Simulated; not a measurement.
# Neighbours in IrAs₃, shell by shell

IrAs₃ in the cubic space group Im3̄, a = 8.434 Å. The picture shows the structure after relaxing cell and atoms with LDA.

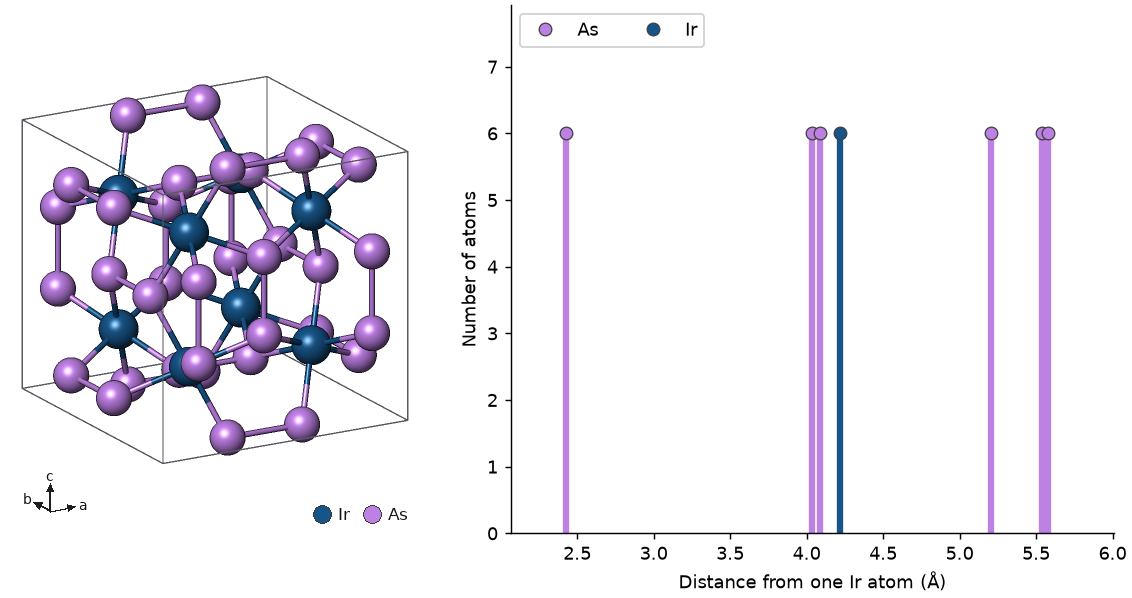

Counting outward from one Ir, the atoms come in shells: 6 As at 2.43 Å, 6 As at 4.03 Å, 6 As at 4.09 Å and 6 Ir at 4.22 Å. A pair distribution function has its peaks at these distances, each broadened by the atoms' motion. The nearest other Ir atoms lie 4.22 Å away, 1.74 times as far as the first shell.

```
distance (Å)  element  atoms
       2.429       As      6
       4.034       As      6
       4.089       As      6
       4.217       Ir      6
       5.205       As      6
       5.536       As      6
       5.576       As      6
```

The run (cell relaxation, LDA, As3Ir, 16 atoms, k-mesh 7×7×7, cutoff 420 eV) took 95 s on 4 threads of Arm Neoverse V1, shared host.
